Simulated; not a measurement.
# Relaxation around Tl on the Zn site in ZnO

Tl on the Zn site in ZnO, a crystal with space group P6₃mc: neutral, in a supercell of 72 atoms whose total spin moment was set to 1 μB. The atoms were relaxed with r²SCAN.

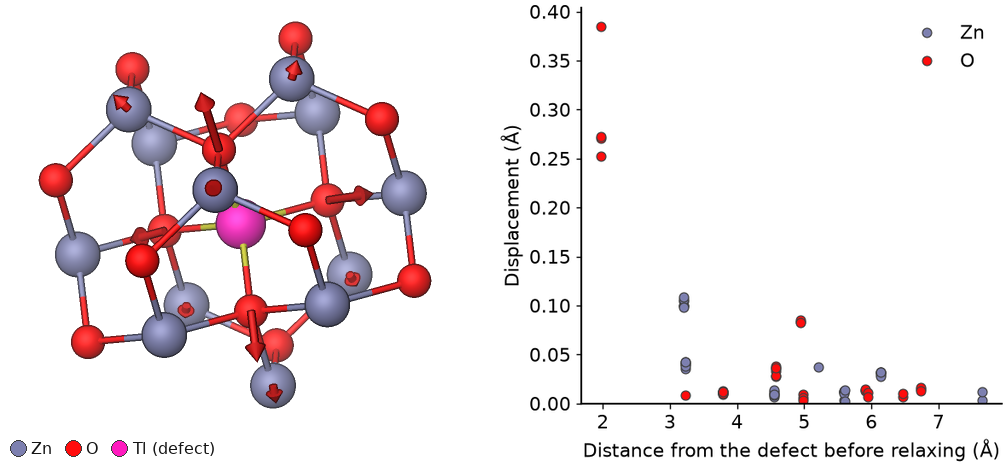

Left: the surroundings of the defect before relaxing, with arrows 4 times as long as the displacements. Right: how far each other atom moves.

The nearest neighbours of the Tl atom are four O. Their distance from it grows from 1.97 to 2.27 Å on average. The largest displacement of another atom is 0.39 Å; beyond 4.9 Å, half the shortest distance between a defect and its periodic image, no atom moves by more than 0.09 Å.

Cost of the run (relaxation of atoms, r2SCAN, spin-polarised, TlZn35O36, 72 atoms, k-mesh 1×1×1, cutoff 500 eV): 7.2 min of wall time on 4 threads of Arm Neoverse V2, shared host.
